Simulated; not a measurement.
# V_F in Rb₂SiF₆ by LDA and PBEsol

An F vacancy (V_F) in Rb₂SiF₆ (Fm3̄m), in a supercell of 72 atoms, run with LDA and with PBEsol, both on PBEsol geometries. Chemical potentials are those of the pure elements in each functional. For F this is the F-rich limit, where the defect costs the most; other conditions shift all charge states alike. Each panel has its own valence edge at zero. The table lists the levels that lie inside the gap in both.

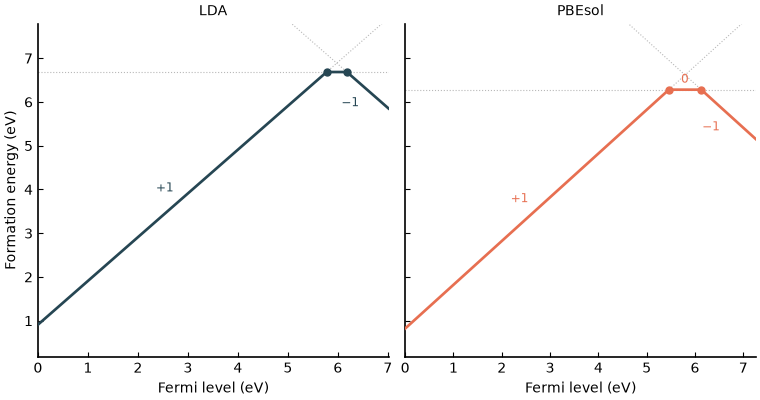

| level above the valence edge (eV) | LDA | PBEsol |
| --- | --- | --- |
| ε(+1/0) | 5.78 | 5.46 |
| ε(0/−1) | 6.18 | 6.13 |
| gap | 7.01 | 7.26 |

The gap opens from 7.01 eV in LDA to 7.26 eV in PBEsol. Through the gap the lowest state goes +1 → 0 → −1 in both. Of the levels inside both gaps, counted from each one's valence edge, ε(+1/0) moves the most, down by 0.32 eV. Under these conditions the neutral defect costs 6.68 eV in LDA and 6.28 eV in PBEsol. Charge states from +1 to −1 were run. Dotted lines continue the other charge states. Whether Rb₂SiF₆ takes this structure at room conditions isn't tested here.

Unless a measurement is named, the values are calculated.

Measured cost of this study's runs, whether or not they are used above, all on 4 threads of Intel Xeon Platinum 8488C (Sapphire Rapids), shared host:

| run | level | formula | atoms | charge | k-mesh | cutoff | runs | wall time |
| --- | --- | --- | --- | --- | --- | --- | --- | --- |
| cell relaxation | PBEsol | Rb2SiF6 | 9 | 0 | 6×6×6 | 420 eV | 1 | 12 s |
| DFPT phonons | PBEsol | Rb2SiF6 | 9 | 0 | 5×5×5 | 420 eV | 1 | 1.7 min |
| relaxation of atoms | PBEsol | Rb16Si8F47 | 71 | -1 to +1 | 1×1×1 | 420 eV | 2 | 2.1 to 2.4 min each |
| relaxation of atoms | PBEsol, spin-polarised | Rb16Si8F47 | 71 | 0 | 1×1×1 | 420 eV | 1 | 3.3 min |
| relaxation of atoms | PBEsol | Rb2SiF6 | 9 | 0 | 2×2×2 | 420 eV | 1 | 1.8 s |
| SCF, from a saved state | PBEsol | Rb16Si8F47 | 71 | -1 to +1 | 1×1×1 | 420 eV | 2 | 22 s each |
| SCF and fields at the nuclei, from a saved state | PBEsol, spin-polarised | Rb16Si8F47 | 71 | 0 | 1×1×1 | 420 eV | 1 | 49 s |
| SCF and bands | PBEsol | Rb2SiF6 | 9 | 0 | 2×2×2 | 420 eV | 1 | 7.2 s |
| place-levels (post-processing) | PBEsol | Rb16Si8F47 | 71 | 0 | – | – | 1 | 0.43 s |
| SCF | LDA | Rb16Si8F47 | 71 | -1 to +1 | 1×1×1 | 420 eV | 2 | 23 to 30 s each |
| SCF | LDA, spin-polarised | Rb16Si8F47 | 71 | 0 | 1×1×1 | 420 eV | 1 | 63 s |
| SCF and bands | LDA | Rb2SiF6 | 9 | 0 | 2×2×2 | 420 eV | 1 | 6.3 s |
| place-levels (post-processing) | LDA | Rb16Si8F47 | 71 | 0 | – | – | 1 | 0.42 s |

Each time is that of one step. Some steps read the files of earlier runs, which need not all be listed here.
